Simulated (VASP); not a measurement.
**LaFe2P2: U from linear response**

What U does LaFe2P2 call for? The start is a computed cell from the Materials Project.

Calculated with VASP 6.6.1; PBEsol, spin-polarised from a ferromagnetic start; plane waves and PAW (Fe, Fe, La, P), in the first sound run; inputs show where later runs differ.

### Step 1. The structure

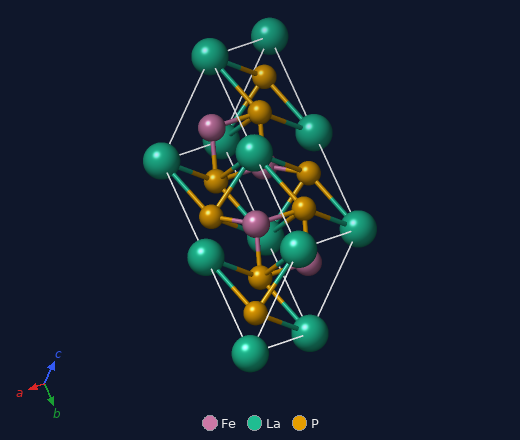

The starting structure, seen from a free direction (iron pink, lanthanum teal, phosphorus orange). Bonds to atoms that aren't drawn are left out. Some periodic images of atoms are drawn too.

### Step 2. Ground state

The shifted atom is typed as a species of its own, and density and orbitals are saved as the common start.

INCAR

```
SYSTEM = LaFe2P2
PREC = Accurate
ENCUT = 350
EDIFF = 1E-06
NELM = 150
ISMEAR = 0
SIGMA = 0.05
LREAL = .FALSE.
ALGO = Normal
GGA = PS
NBANDS = 52
ISPIN = 2
MAGMOM = 3 3 3 3 0 0 0 0 0 0
LASPH = .TRUE.
LMAXMIX = 4
AMIX = 0.2
BMIX = 1E-04
AMIX_MAG = 0.8
BMIX_MAG = 1E-04
LORBIT = 11
LWAVE = .TRUE.
LCHARG = .TRUE.
KPAR = 4
```

POSCAR

```
LaFe2P2
1.0
   -1.8928825844      1.8928825844      5.5100156407
    3.7857651688     -3.7857651688     11.0200312814
    1.8928825844      1.8928825844     -5.5100156407
Fe Fe La P
1 3 2 4
Direct
    0.2500000000      0.3750000000      0.5000000000
    0.2500000000      0.8750000000      0.5000000000
    0.7500000000      0.1250000000      0.5000000000
    0.7500000000      0.6250000000      0.5000000000
    0.0000000000      0.0000000000      0.0000000000
    0.0000000000      0.5000000000      0.0000000000
    0.3477425600      0.1738712800      0.0000000000
    0.3477425600      0.6738712800      0.0000000000
    0.6522574400      0.3261287200      0.0000000000
    0.6522574400      0.8261287200      0.0000000000
```

KPOINTS

```
Automatic mesh
0
Gamma
6 6 6
0 0 0
```

Potentials, in the order of the species: Fe, Fe, La and P (PBE family, release 64).

Launch:

```console
mpirun -np 4 vasp_std
```

The program printed:

```text
[banner, memory and clock lines left out]
running    4 mpi-ranks, on    1 nodes
 distrk:  each k-point on    1 cores,    4 groups
 distr:  one band on    1 cores,    1 groups

 POSCAR found type information on POSCAR FeFeLaP
 POSCAR found :  4 types and      10 ions
|                                                                             |
|               ----> ADVICE to this user running VASP <----                  |
|                                                                             |
|     You enforced a specific xc type in the INCAR file but a different       |
|     [... a line on the potential file left out ...]
|     I HOPE YOU KNOW WHAT YOU ARE DOING!                                     |
|                                                                             |

 LDA part: xc-table for (Slater+PW92), standard interpolation
 POSCAR, INCAR and KPOINTS ok, starting setup
 FFT: planning ... GRIDC
 FFT: planning ... GRID_SOFT
 FFT: planning ... GRID
 WAVECAR not read
 entering main loop
       N       E                     dE             d eps       ncg     rms          rms(c)
DAV:   1     0.602148246929E+03    0.60215E+03   -0.20873E+04 14232   0.145E+03
DAV:   2     0.542729173147E+02   -0.54788E+03   -0.50323E+03 15384   0.345E+02
DAV:   3    -0.703572985894E+02   -0.12463E+03   -0.11519E+03 19412   0.173E+02
DAV:   4    -0.867062185408E+02   -0.16349E+02   -0.15124E+02 25772   0.636E+01
DAV:   5    -0.884249379532E+02   -0.17187E+01   -0.16273E+01 26376   0.193E+01    0.421E+01
DAV:   6    -0.945681466137E+02   -0.61432E+01   -0.25490E+02 26960   0.115E+02    0.380E+01
DAV:   7    -0.790233022360E+02    0.15545E+02   -0.64151E+01 22776   0.767E+01    0.168E+01
DAV:   8    -0.809695416185E+02   -0.19462E+01   -0.30838E+01 24336   0.227E+01    0.130E+01
DAV:   9    -0.802929539171E+02    0.67659E+00   -0.73526E+00 25648   0.217E+01    0.428E+00
DAV:  10    -0.804155344947E+02   -0.12258E+00   -0.22770E+00 25988   0.143E+01    0.529E+00
DAV:  11    -0.802746305931E+02    0.14090E+00   -0.78856E-01 26520   0.831E+00    0.188E+00
DAV:  12    -0.802812919034E+02   -0.66613E-02   -0.16220E-01 26048   0.384E+00    0.213E+00
DAV:  13    -0.802562644960E+02    0.25027E-01   -0.12062E-01 25464   0.372E+00    0.810E-01
DAV:  14    -0.802598228002E+02   -0.35583E-02   -0.42986E-02 26040   0.194E+00    0.940E-01
DAV:  15    -0.802558263778E+02    0.39964E-02   -0.30081E-02 25184   0.182E+00    0.409E-01
DAV:  16    -0.802558097159E+02    0.16662E-04   -0.32210E-03 27240   0.491E-01    0.250E-01
DAV:  17    -0.802556574471E+02    0.15227E-03   -0.11552E-03 25400   0.227E-01    0.132E-01
DAV:  18    -0.802556932466E+02   -0.35800E-04   -0.48926E-04 27392   0.159E-01    0.729E-02
DAV:  19    -0.802557191084E+02   -0.25862E-04   -0.12948E-04 27160   0.749E-02    0.378E-02
DAV:  20    -0.802557289761E+02   -0.98678E-05   -0.50118E-05 28232   0.485E-02    0.173E-02
DAV:  21    -0.802557319314E+02   -0.29553E-05   -0.13442E-05 26784   0.216E-02    0.109E-02
DAV:  22    -0.802557339652E+02   -0.20338E-05   -0.50430E-06 20112   0.118E-02    0.724E-03
DAV:  23    -0.802557348789E+02   -0.91373E-06   -0.46646E-06 22752   0.964E-03
   1 F= -.80255735E+02 E0= -.80250996E+02  d E =-.947759E-02  mag=    -0.0005
 writing wavefunctions
```

Elapsed: 16 min, on 4 MPI ranks of AMD EPYC 7R43, shared host; peak memory 3.1 GiB.

Lines that name or quote the potential files are left out of all logs, and their timing lines are given in words.

Parts of OUTCAR (step 2):

```text
ion  position               nearest neighbor table
   1  0.250  0.375  0.500-   9 2.18   7 2.18   8 2.18   9 2.18   4 2.68   4 2.68   3 2.68   3 2.68
                             6 3.34   6 3.34   5 3.34   6 3.34
   2  0.250  0.875  0.500-  10 2.18   8 2.18   7 2.18  10 2.18   3 2.68   3 2.68   4 2.68   4 2.68
                             5 3.34   5 3.34   5 3.34   6 3.34
   3  0.750  0.125  0.500-   9 2.18   7 2.18   7 2.18  10 2.18   2 2.68   1 2.68   1 2.68   2 2.68
                             5 3.34   5 3.34   6 3.34   5 3.34
   4  0.750  0.625  0.500-  10 2.18   8 2.18   8 2.18   9 2.18   1 2.68   2 2.68   2 2.68   1 2.68
                             6 3.34   6 3.34   5 3.34   6 3.34
   5  0.000  0.000  0.000-  10 3.16   8 3.16   9 3.16   7 3.16   7 3.16  10 3.16   9 3.16   8 3.16
                             3 3.34   2 3.34   3 3.34   2 3.34   3 3.34   1 3.34   2 3.34   4 3.34
   6  0.000  0.500  0.000-   9 3.16   7 3.16  10 3.16   8 3.16   8 3.16   9 3.16  10 3.16   7 3.16
                             4 3.34   1 3.34   4 3.34   1 3.34   2 3.34   3 3.34   1 3.34   4 3.34
   7  0.348  0.174  0.000-   1 2.18   3 2.18   2 2.18   3 2.18   5 3.16   6 3.16   5 3.16   6 3.16

  LATTYP: Found a base centered monoclinic cell.
 ALAT       =    11.6521717871
 B/A-ratio  =     0.3248978163
 C/A-ratio  =     0.6497956326
 COS(beta)  =    -0.3248978163

 Subroutine GETGRP returns: Found  2 space group operations
 (whereof  2 operations were pure point group operations)

The static configuration has the point symmetry C_1h.

 Found     68 irreducible k-points:

   k-points           NKPTS =     68   k-points in BZ     NKDIM =     68   number of bands    NBANDS=     52

   dimension x,y,z NGX =    40 NGY =   80 NGZ =   40
   dimension x,y,z NGXF=    80 NGYF=  160 NGZF=   80

   ENCUT  =  350.0 eV  25.72 Ry    5.07 a.u.   9.34 18.69  9.34*2*pi/ulx,y,z

   NELECT =      74.0000    total number of electrons

 k-points in reciprocal lattice and weights: Automatic mesh
   0.00000000  0.00000000  0.00000000       0.005
   0.16666667  0.00000000  0.00000000       0.019
   0.33333333  0.00000000  0.00000000       0.019
   0.50000000  0.00000000  0.00000000       0.009
   0.00000000  0.16666667  0.00000000       0.009
   0.16666667  0.16666667 -0.00000000       0.019
   0.33333333  0.16666667 -0.00000000       0.019
   0.50000000  0.16666667  0.00000000       0.019
  -0.33333333  0.16666667  0.00000000       0.019
[...]
0.50000000  0.33333333  0.50000000       0.009
   0.50000000  0.50000000  0.50000000       0.005

 average (electrostatic) potential at core
       1 -39.9871       2 -39.9871       3 -39.9871       4 -39.9871       5 -94.7665
       6 -94.7665       7 -79.6811       8 -79.6816       9 -79.6813      10 -79.6813

 E-fermi :   8.9071

 spin component 1
 k-point     1 :       0.0000    0.0000    0.0000
  band No.  band energies     occupation
    ...
     33       7.8668      1.00000
     34       8.0225      1.00000
     35       8.5748      1.00000
     36       8.5782      1.00000
     37       8.6364      1.00000
     38       9.4765      0.00000
     39       9.5322      0.00000
     40       9.6309      0.00000
     41       9.9169      0.00000
     42      10.5885      0.00000
    ...

 k-point     2 :       0.1667    0.0000    0.0000
  band No.  band energies     occupation
    ...
     33       8.0766      1.00000
     34       8.1572      1.00000
     35       8.3706      1.00000
     36       8.4319      1.00000
     37       8.6534      1.00000
     38       9.0398      0.00009
     39       9.5837      0.00000
     40       9.6344      0.00000
     41       9.9755      0.00000
     42      10.1518      0.00000
    ...

 k-point     3 :       0.3333    0.0000    0.0000
  band No.  band energies     occupation
    ...
     34       8.0027      1.00000
     35       8.1007      1.00000
     36       8.2517      1.00000
     37       8.6768      1.00000
     38       8.8062      0.99784
     39       8.9082      0.48744
     40       9.6919      0.00000
     41       9.8557      0.00000
     42       9.8951      0.00000
     43      10.2812      0.00000
    ...

 k-point     4 :       0.5000    0.0000    0.0000
  band No.  band energies     occupation
    ...
     34       7.8688      1.00000
     35       8.0468      1.00000
     36       8.3090      1.00000
     37       8.3108      1.00000
     38       8.4214      1.00000
     39       9.5307      0.00000
     40       9.6307      0.00000
     41       9.7239      0.00000
     42       9.8170      0.00000
     43       9.9169      0.00000
    ...

 k-point     5 :       0.0000    0.1667    0.0000
  band No.  band energies     occupation
    ...
     33       7.9317      1.00000
     34       8.1181      1.00000
     35       8.5261      1.00000
     36       8.5422      1.00000
     37       8.6210      1.00000
     38       9.2606      0.00000
     39       9.5018      0.00000
     40       9.5809      0.00000
     41      10.3473      0.00000
     42      10.4854      0.00000
    ...

 k-point     6 :       0.1667    0.1667   -0.0000
  band No.  band energies     occupation
    ...
     33       8.0957      1.00000
     34       8.1975      1.00000
     35       8.3627      1.00000
     36       8.4086      1.00000
     37       8.7536      0.99999
     38       8.9268      0.28897
     39       9.6035      0.00000
     40       9.7274      0.00000
     41       9.9123      0.00000
     42      10.1373      0.00000
    ...

  Total       -2.5148416     -2.4145020     -3.2007543      0.0000000      0.0000000      0.0014892
  in kB      -25.5112092    -24.4933383    -32.4692870      0.0000000      0.0000000      0.0151065
  external PRESSURE =     -27.4912782 kB  Pullay stress =       0.0000000 kB

  energy-cutoff  :      350.00
  volume of cell :      157.94
      direct lattice vectors                 reciprocal lattice vectors
    -1.892882584  1.892882584  5.510015641     0.000000000  0.264147393  0.090743844
     3.785765169 -3.785765169 11.020031281     0.132073697  0.000000000  0.045371922
     1.892882584  1.892882584 -5.510015641     0.264147393  0.264147393  0.000000000

 POSITION                                       TOTAL-FORCE (eV/Angst)
 -----------------------------------------------------------------------------------
      1.89288     -0.00000      2.75501        -0.000680      0.000000      0.005699
      3.78577     -1.89288      8.26502        -0.000864      0.000000      0.005782
     -0.00000      1.89288      2.75501         0.000826      0.000000     -0.005782
      1.89288      0.00000      8.26502         0.000712      0.000000     -0.005678
      0.00000      0.00000      0.00000        -0.000047      0.000000     -0.000035
      1.89288     -1.89288      5.51002         0.000039      0.000000      0.000015
      0.00000      0.00000      3.83213        -0.001247      0.000000      0.327279
      1.89288     -1.89288      9.34215        -0.001271     -0.000000      0.327274
      0.00000      0.00000      7.18790         0.001203     -0.000000     -0.327231
      1.89288     -1.89288     12.69791         0.001329     -0.000000     -0.327324
 -----------------------------------------------------------------------------------
    total drift:                                0.000012      0.000000      0.000022

  FREE ENERGIE OF THE ION-ELECTRON SYSTEM (eV)
  ---------------------------------------------------
  free  energy   TOTEN  =       -80.2557348789 eV

  energy  without entropy=      -80.2462572888  energy(sigma->0) =      -80.25099608

 total charge
# of ion       s       p       d       f       tot
--------------------------------------------------
    1        0.465   0.646   6.598   0.000   7.709
    2        0.465   0.646   6.598   0.000   7.709
    3        0.465   0.646   6.598   0.000   7.710
    4        0.465   0.646   6.598   0.000   7.709
    5        2.025   5.627   0.748   0.165   8.565
    6        2.025   5.627   0.748   0.165   8.565
    7        1.019   1.494   0.000   0.000   2.513
    8        1.019   1.494   0.000   0.000   2.513
    9        1.019   1.494   0.000   0.000   2.513
   10        1.019   1.494   0.000   0.000   2.513
--------------------------------------------------
tot          9.989  19.813  27.889   0.329  58.020

 magnetization (x)
# of ion       s       p       d       f       tot
--------------------------------------------------
    1       -0.000  -0.000  -0.000   0.000  -0.000
    2       -0.000  -0.000  -0.000   0.000  -0.000
    3       -0.000  -0.000  -0.000   0.000  -0.000
    4       -0.000  -0.000  -0.000   0.000  -0.000
    5       -0.000  -0.000  -0.000  -0.000  -0.000
    6       -0.000  -0.000  -0.000  -0.000  -0.000
    7        0.000   0.000   0.000   0.000   0.000
    8        0.000   0.000   0.000   0.000   0.000
    9        0.000   0.000   0.000   0.000   0.000
   10        0.000   0.000   0.000   0.000   0.000
--------------------------------------------------
tot          0.000   0.000  -0.000  -0.000  -0.000

[... 6 further parts left out ...]
```

The PAW data sets were made with PBE, which is usual practice but a small mismatch for other functionals.

Numbers from this step:

- electronic cycles: 23
- electrons: 74
- free energy (TOTEN): -80.2557 eV
- energy at zero smearing: -80.2510 eV
- Fermi energy: 8.907 eV
- metallic: yes

The spin moment in the PAW sphere vanishes on all atoms.

Force by atom:

```csv
atom,x (eV/Å),y (eV/Å),z (eV/Å),size
Fe1,-0.001,0.000,0.006,0.006
Fe2,-0.001,0.000,0.006,0.006
Fe3,0.001,0.000,-0.006,0.006
Fe4,0.001,0.000,-0.006,0.006
La5,0.000,0.000,0.000,0.000
La6,0.000,0.000,0.000,0.000
P7,-0.001,0.000,0.327,0.327
P8,-0.001,0.000,0.327,0.327
P9,0.001,0.000,-0.327,0.327
P10,0.001,0.000,-0.327,0.327
```

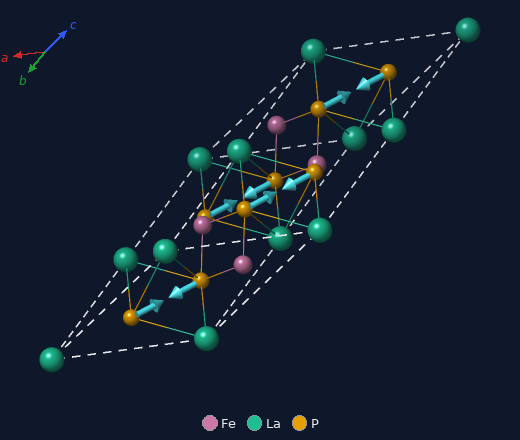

Force as arrows, the longest 0.327 eV/Å. Bonds to atoms that aren't drawn are left out. Some periodic images of atoms are drawn too.

(Continued in part 2 of 4.)

[Lines on the potential files, build, host, timing and source positions are cut from VASP's logs without a mark.]

[Logs are printed without paths, hosts, clocks, repeated set-up lines and the standing remarks that a program may print on its own settings, such as how far it seeks lower states.]

[Hosts, paths, dates, database ids (printed as entryN), source tags and the programs' standing remarks are cut or masked in the printed files.]

[Runs that stopped without an error message from VASP are left out.]

[In band tables of VASP the shares of atoms and orbitals are scaled to a sum of 1 inside the atoms' spheres.]
